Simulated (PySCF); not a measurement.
# cyclohexene (C6H10): electronic excitations at several levels of theory

How much do the electronic excitations of cyclohexene (C6H10) (`C1=CCCCC1`) depend on the level of theory, and what does each level cost?

The runs use PySCF 2.14.0, with density-fitted response routines of our own; the level of theory stands in each step. All values are computed, except where a source is named. Atoms count from 0, in the outputs and in this text.

**What was measured.**

From NIST CCCBDB Release 22 (SRD 101), experimental dipoles, for the gas: dipole moment 0.331 D.

How close the calculation comes is told below.

### Step 1. Starting geometry

16 atoms, charge 0, multiplicity 1; geometry from: MMFF94s. The atoms were then displaced at random by about 0.03 Å, so the start is not that level's minimum.

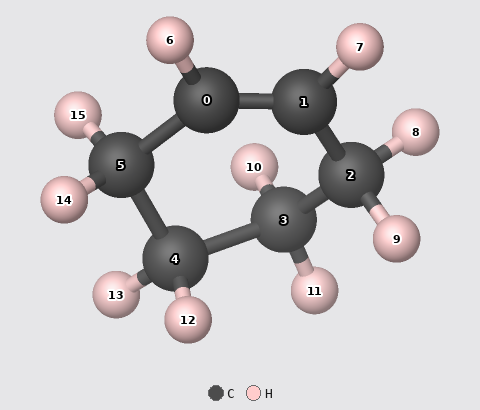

The starting geometry (carbon dark grey, hydrogen pink), atoms numbered.

### Step 2. Relaxing the molecule at PBE0-D3(BJ)/def2-SVP

The job: settings as JSON, then the geometry in Å.

```
{"job": {"xc": "PBE0", "basis": "def2-SVP", "d3": "d3bj", "grid": 1, "shake": 0.03, "kind": "geom"}, "charge": 0, "multiplicity": 1}
C      0.051590     1.447220     0.357780
C      1.185920     0.939370     0.287310
C      1.353700    -0.502310    -0.065310
C      0.267940    -1.157610    -0.636080
C     -1.100210    -0.772520     0.099310
C     -1.295520     0.780690     0.102090
H     -0.066970     2.577830     0.571890
H      2.134320     1.567600     0.480510
H      2.233460    -0.571880    -0.697090
H      1.712610    -1.026070     0.904210
H      0.037500    -0.892570    -1.655060
H      0.303840    -2.250710    -0.576530
H     -1.103680    -1.067190     1.141490
H     -2.020300    -1.233150    -0.284020
H     -2.032820     1.011320     0.873450
H     -1.695740     1.116030    -0.837500
```

On the command line:

```sh
$ OMP_NUM_THREADS=1 python probes_run.py task.json out
```

The driver reads the jobs from task.json and runs them one after another.

What it wrote:

```text
step   0  E = -234.16627915  max force = 0.145488
step   1  E = -234.19980070  max force = 0.032908
step   2  E = -234.20493187  max force = 0.019350
step   3  E = -234.20535407  max force = 0.018722
step   4  E = -234.20659116  max force = 0.003593
step   5  E = -234.20665195  max force = 0.001614
step   6  E = -234.20668427  max force = 0.000942
step   7  E = -234.20669618  max force = 0.001096
step   8  E = -234.20671078  max force = 0.000788
step   9  E = -234.20671325  max force = 0.000341
optimisation converged
```

It took 56 s on 1 thread of Arm Neoverse V2, shared host; peak memory 0.58 GiB.

Along the way:

| step | energy from step 0 (eV) | largest force component (eV/Å) |
| --- | --- | --- |
| 0 | 0.0000 | 7.4813 |
| 1 | -0.9122 | 1.6922 |
| 2 | -1.0518 | 0.9950 |
| 3 | -1.0633 | 0.9627 |
| 4 | -1.0969 | 0.1848 |
| 5 | -1.0986 | 0.0830 |
| 6 | -1.0995 | 0.0484 |
| 7 | -1.0998 | 0.0564 |
| 8 | -1.1002 | 0.0405 |
| 9 | -1.1003 | 0.0175 |

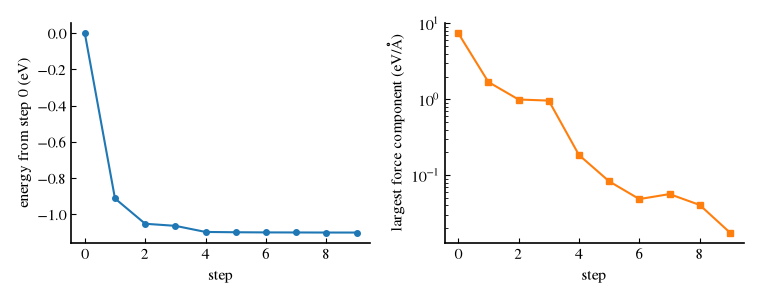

Energy and force, step by step.

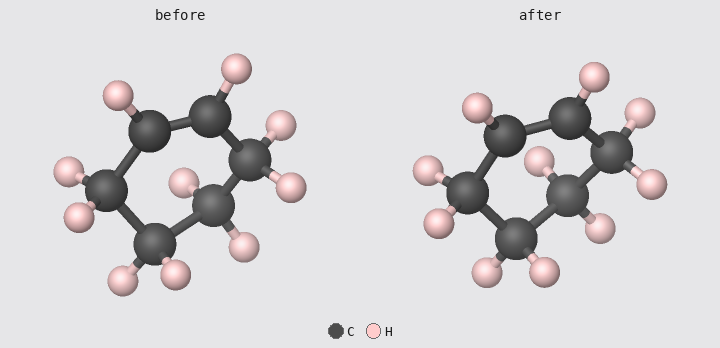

Before and after, at one scale.

Distances of close pairs at the start and the end, largest changes first:

| bond | before (Å) | after (Å) | change (Å) |
| --- | --- | --- | --- |
| C2–C3 | 1.391 | 1.525 | +0.135 |
| C0–C1 | 1.245 | 1.338 | +0.093 |
| C3–C4 | 1.600 | 1.524 | -0.076 |
| C0–H6 | 1.157 | 1.096 | -0.061 |
| C1–H7 | 1.154 | 1.096 | -0.058 |
| C2–H9 | 1.159 | 1.107 | -0.052 |
| C4–C5 | 1.565 | 1.526 | -0.040 |
| C5–H15 | 1.075 | 1.107 | +0.032 |

The end geometry stands in the next job.

| at the end point | value |
| --- | --- |
| point group (found at 0.08 Å tolerance) | C2 |
| rotational constants (GHz, main isotopes) | 4.764, 4.563, 2.569 |
| dipole moment (D) | 0.28 |

### Step 3. Excited states and response: LDA/def2-SVPD

The job: settings as JSON, then the geometry in Å.

```
{"job": {"kind": "uv", "xc": "LDA", "basis": "def2-SVPD", "ip": true}, "charge": 0, "multiplicity": 1}
C     -0.106721     1.444809     0.548652
C      1.130337     0.938449     0.486199
C      1.433878    -0.436852    -0.031696
C      0.248365    -1.043246    -0.775479
C     -1.049755    -0.811932    -0.011295
C     -1.332434     0.679367     0.143904
H     -0.248055     2.467226     0.915924
H      1.975403     1.547877     0.824782
H      2.321097    -0.398886    -0.686773
H      1.728196    -1.087567     0.814169
H      0.166912    -0.572799    -1.771522
H      0.413779    -2.118048    -0.951023
H     -0.962394    -1.268817     0.990466
H     -1.893743    -1.312787    -0.511362
H     -2.133320     0.844053     0.884973
H     -1.725898     1.095201    -0.803476
```

Method: TDDFT LDA/def2-SVPD, vertical, gas phase, core orbitals frozen in the response.

What it wrote:

```text
coarse grid: 12720 points
cycle   1  E = -232.1136490894  dE =  3.667e-01  |g| = 6.048e-01  |ddm| = 8.771e+00
cycle   2  E = -231.9025117351  dE =  2.111e-01  |g| = 1.078e+00  |ddm| = 3.125e+00
cycle   3  E = -232.2199261133  dE = -3.174e-01  |g| = 7.845e-02  |ddm| = 2.163e+00
cycle   4  E = -232.2214301491  dE = -1.504e-03  |g| = 1.372e-02  |ddm| = 3.903e-01
cycle   5  E = -232.2214641008  dE = -3.395e-05  |g| = 7.402e-03  |ddm| = 6.229e-02
cycle   6  E = -232.2214784736  dE = -1.437e-05  |g| = 1.086e-03  |ddm| = 1.759e-02
cycle   7  E = -232.2214787543  dE = -2.807e-07  |g| = 4.089e-04  |ddm| = 3.000e-03
final grid: 120968 points
cycle   8  E = -232.2909627223  dE = -6.295e-05  |g| = 3.430e-03  |ddm| = 2.497e-01
cycle   9  E = -232.2909552553  dE =  7.467e-06  |g| = 6.290e-03  |ddm| = 1.745e-02
cycle  10  E = -232.2909655855  dE = -1.033e-05  |g| = 1.141e-03  |ddm| = 1.255e-02
cycle  11  E = -232.2909658958  dE = -3.103e-07  |g| = 4.510e-04  |ddm| = 2.566e-03
cycle  12  E = -232.2909659499  dE = -5.407e-08  |g| = 7.311e-05  |ddm| = 1.200e-03
cycle  13  E = -232.2909659511  dE = -1.278e-09  |g| = 2.003e-05  |ddm| = 2.700e-04
cycle  14  E = -232.2909659512  dE = -1.042e-10  |g| = 4.130e-06  |ddm| = 5.052e-05
converged SCF energy = -232.2909659512

Static polarisability (au): isotropic 72.495, principal 59.269 74.133 84.083

Singlet excitations
state   eV       nm        f      main configurations
  1   5.8466    212.1   0.01269   H->L+1 0.75, H->L 0.24
  2   6.5975    187.9   0.12076   H->L 0.41, H->L+3 0.35, H->L+1 0.17
  3   6.6412    186.7   0.00177   H->L+2 1.00
  4   6.7235    184.4   0.00221   H-1->L 0.98
  5   6.8162    181.9   0.00572   H->L+4 0.99
  6   6.9340    178.8   0.10614   H->L+3 0.62, H->L 0.22
  7   7.0071    176.9   0.00110   H-2->L 0.99
  8   7.2250    171.6   0.01283   H-3->L 0.97
  9   7.4025    167.5   0.00046   H-1->L+1 0.98
 10   7.4334    166.8   0.02398   H->L+5 0.53, H->L+6 0.43

Triplet excitations (Tamm-Dancoff, eV): 4.5730 5.8657 6.5112 6.5932
Vertical ionisation energy (delta-SCF) = 9.0248 eV
```

Run time: 38 s. Hardware: 1 thread of Arm Neoverse V2, shared host; peak memory 0.67 GiB.

Frontier orbitals and where they lie:

| orbital | eV | atoms |
| --- | --- | --- |
| HOMO−3 | -7.77 | C3 22 %, C4 22 %, H10 10 % |
| HOMO−2 | -7.59 | C3 17 %, C4 17 %, C2 12 % |
| HOMO−1 | -7.27 | C3 12 %, C4 12 %, C5 12 % |
| HOMO | -5.87 | C0 32 %, C1 32 %, C2 9 % |
| LUMO | -0.65 | C0 31 %, C1 31 %, C5 7 % |
| LUMO+1 | 0.07 | C1 10 %, C0 10 %, C2 8 % |
| LUMO+2 | 0.77 | C5 13 %, C2 13 %, H9 12 % |

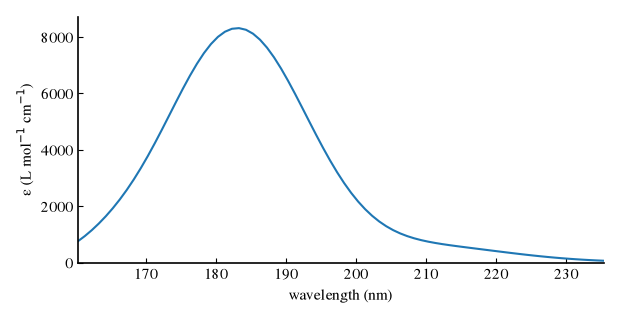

Absorption spectrum: each of the 10 states is a Gaussian band of 0.4 eV half-width at 1/e. Beyond the last state computed it falls off for lack of states.

Further results of this job:

| property | computed | measured |
| --- | --- | --- |
| dipole moment (D) | 0.39 | 0.33 |
| polarisability (Å³) | 10.74 | – |
| HOMO–LUMO gap (eV) | 5.22 | – |
| −ε(HOMO) (eV) | 5.87 | – |

Measured: gas; NIST CCCBDB Release 22 (SRD 101), experimental dipoles.

### Step 4. Ultraviolet spectrum: PBE/def2-SVPD

Settings changed since step 3:

```diff
@@ -1,2 +1,2 @@
-{"job": {"kind": "uv", "xc": "LDA", "basis": "def2-SVPD", "ip": true}, "charge": 0, "multiplicity": 1}
+{"job": {"kind": "uv", "xc": "PBE", "basis": "def2-SVPD", "ip": true}, "charge": 0, "multiplicity": 1}
 C     -0.106721     1.444809     0.548652
```

Method: TDDFT PBE/def2-SVPD, vertical, gas phase, core orbitals frozen in the response.

What it wrote:

```text
coarse grid: 12720 points
cycle   1  E = -234.0175757571  dE =  3.682e-01  |g| = 5.586e-01  |ddm| = 8.522e+00
cycle   2  E = -233.8512205656  dE =  1.664e-01  |g| = 9.670e-01  |ddm| = 3.064e+00
cycle   3  E = -234.1101453658  dE = -2.589e-01  |g| = 7.601e-02  |ddm| = 1.949e+00
cycle   4  E = -234.1115626962  dE = -1.417e-03  |g| = 1.128e-02  |ddm| = 3.495e-01
cycle   5  E = -234.1115843262  dE = -2.163e-05  |g| = 6.546e-03  |ddm| = 4.854e-02
cycle   6  E = -234.1115957256  dE = -1.140e-05  |g| = 9.530e-04  |ddm| = 1.584e-02
cycle   7  E = -234.1115959479  dE = -2.223e-07  |g| = 2.968e-04  |ddm| = 2.806e-03
final grid: 120968 points
cycle   8  E = -234.1626970836  dE = -3.876e-05  |g| = 1.270e-02  |ddm| = 2.347e-01
cycle   9  E = -234.1626159127  dE =  8.117e-05  |g| = 2.150e-02  |ddm| = 6.957e-02
cycle  10  E = -234.1627408059  dE = -1.249e-04  |g| = 1.446e-03  |ddm| = 4.556e-02
cycle  11  E = -234.1627411724  dE = -3.665e-07  |g| = 8.282e-04  |ddm| = 5.202e-03
cycle  12  E = -234.1627413620  dE = -1.896e-07  |g| = 6.846e-05  |ddm| = 1.456e-03
cycle  13  E = -234.1627413628  dE = -8.289e-10  |g| = 4.312e-05  |ddm| = 2.241e-04
cycle  14  E = -234.1627413633  dE = -4.914e-10  |g| = 4.326e-06  |ddm| = 9.688e-05
converged SCF energy = -234.1627413633

Static polarisability (au): isotropic 71.518, principal 58.307 73.140 83.108

Singlet excitations
state   eV       nm        f      main configurations
  1   5.8108    213.4   0.00848   H->L+1 0.78, H->L 0.22
  2   6.5546    189.2   0.00155   H->L+2 1.00
  3   6.5725    188.6   0.07726   H->L+3 0.56, H->L 0.29, H->L+1 0.11
  4   6.7446    183.8   0.00531   H->L+4 1.00
  5   6.8558    180.8   0.01145   H-1->L 0.95
  6   6.9045    179.6   0.14869   H->L+3 0.41, H->L 0.35, H->L+1 0.09
  7   7.1378    173.7   0.00022   H-2->L 0.99
  8   7.3466    168.8   0.02021   H->L+5 0.80, H->L+6 0.11
  9   7.3474    168.7   0.00490   H->L+6 0.53, H-3->L 0.29, H->L+5 0.17
 10   7.4080    167.4   0.01789   H-3->L 0.63, H->L+6 0.36

Triplet excitations (Tamm-Dancoff, eV): 4.3553 5.7881 6.4854 6.5796
Vertical ionisation energy (delta-SCF) = 8.8488 eV
```

Wall time 59 s (1 thread of Arm Neoverse V2, shared host); peak memory 0.68 GiB.

In short: HOMO -5.74 eV, LUMO -0.45 eV; lowest singlet 5.81 eV.

### Step 5. Excited states and response: B3LYP/def2-SVPD

Settings changed since step 4:

```diff
@@ -1,2 +1,2 @@
-{"job": {"kind": "uv", "xc": "PBE", "basis": "def2-SVPD", "ip": true}, "charge": 0, "multiplicity": 1}
+{"job": {"kind": "uv", "xc": "B3LYP", "basis": "def2-SVPD", "ip": true}, "charge": 0, "multiplicity": 1}
 C     -0.106721     1.444809     0.548652
```

With the program's defaults for keys left out, this is: TDDFT B3LYP/def2-SVPD, vertical, gas phase, core orbitals frozen in the response.

What it wrote:

```text
coarse grid: 12720 points
cycle   1  E = -234.3919116682  dE =  5.191e-01  |g| = 4.220e-01  |ddm| = 8.716e+00
cycle   2  E = -234.3595600800  dE =  3.235e-02  |g| = 5.565e-01  |ddm| = 2.232e+00
cycle   3  E = -234.4440527422  dE = -8.449e-02  |g| = 4.436e-02  |ddm| = 1.169e+00
cycle   4  E = -234.4444991146  dE = -4.464e-04  |g| = 9.018e-03  |ddm| = 2.059e-01
cycle   5  E = -234.4445165572  dE = -1.744e-05  |g| = 3.796e-03  |ddm| = 3.675e-02
cycle   6  E = -234.4445203805  dE = -3.823e-06  |g| = 3.295e-04  |ddm| = 8.876e-03
final grid: 120968 points
cycle   7  E = -234.4943550389  dE = -4.344e-05  |g| = 4.879e-03  |ddm| = 1.867e-01
cycle   8  E = -234.4943501570  dE =  4.882e-06  |g| = 6.533e-03  |ddm| = 2.698e-02
cycle   9  E = -234.4943616163  dE = -1.146e-05  |g| = 3.057e-04  |ddm| = 1.456e-02
cycle  10  E = -234.4943616378  dE = -2.154e-08  |g| = 8.643e-05  |ddm| = 1.557e-03
cycle  11  E = -234.4943616393  dE = -1.445e-09  |g| = 4.570e-05  |ddm| = 2.871e-04
cycle  12  E = -234.4943616398  dE = -5.417e-10  |g| = 5.449e-06  |ddm| = 1.068e-04
converged SCF energy = -234.4943616398

Static polarisability (au): isotropic 69.985, principal 57.324 71.136 81.495

Singlet excitations
state   eV       nm        f      main configurations
  1   6.1892    200.3   0.01374   H->L 0.51, H->L+1 0.47
  2   6.8402    181.3   0.15490   H->L 0.37, H->L+1 0.30, H->L+3 0.29
  3   6.9764    177.7   0.00168   H->L+2 0.98
  4   7.2182    171.8   0.00683   H->L+4 0.98
  5   7.2273    171.5   0.12563   H->L+3 0.64, H->L+1 0.20
  6   7.4370    166.7   0.00107   H-1->L 0.89, H-1->L+1 0.09
  7   7.7418    160.1   0.02657   H->L+5 0.92
  8   7.7597    159.8   0.00368   H->L+6 0.88, H-2->L 0.09
  9   7.8404    158.1   0.00079   H-2->L 0.84, H->L+6 0.10
 10   8.0570    153.9   0.00123   H-1->L+1 0.89, H-1->L 0.09

Triplet excitations (Tamm-Dancoff, eV): 4.3345 6.1431 6.9115 7.0133
Vertical ionisation energy (delta-SCF) = 8.9571 eV
```

Wall time 55 s (1 thread of Arm Neoverse V2, shared host); peak memory 0.83 GiB.

In short: HOMO -6.65 eV, LUMO 0.26 eV; lowest singlet 6.19 eV.

(Part 1 of 2 ends here.)
